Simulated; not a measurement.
# Atoms in CsPb₂Br₅

CsPb₂Br₅, tetragonal, space group I4/mcm (No. 140), with a = 8.369 Å and c = 15.285 Å. The picture shows the structure after relaxing cell and atoms with PBEsol.

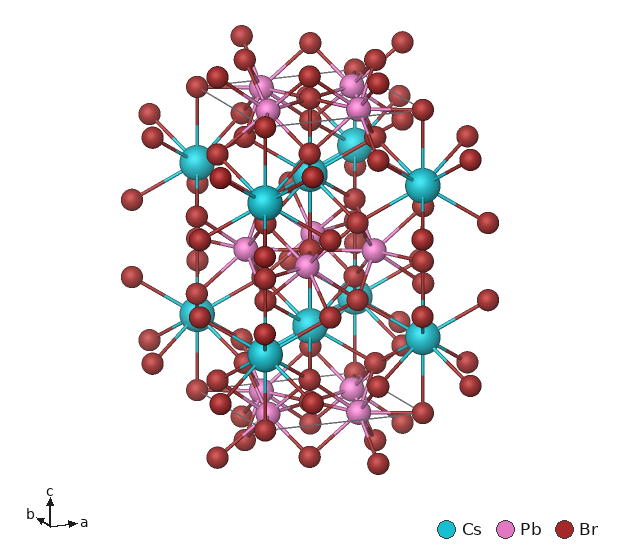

Atoms beyond the cell are drawn where they complete the neighbours of those inside.

Each Cs has ten Br neighbours, eight at 3.69 Å and two at 3.82 Å. Each Pb has eight Br neighbours, two at 2.93 Å and six at 3.13–3.28 Å. The bonds link all atoms into one three-dimensional net.

With 4 formula units in a cell of 1070.6 Å³ the density is 5.87 g/cm³.

Measured cost: 5.9 min on 1 thread of Arm Neoverse V2, shared host (cell relaxation, PBEsol, CsPb2Br5, 16 atoms, k-mesh 5×5×5, cutoff 420 eV).
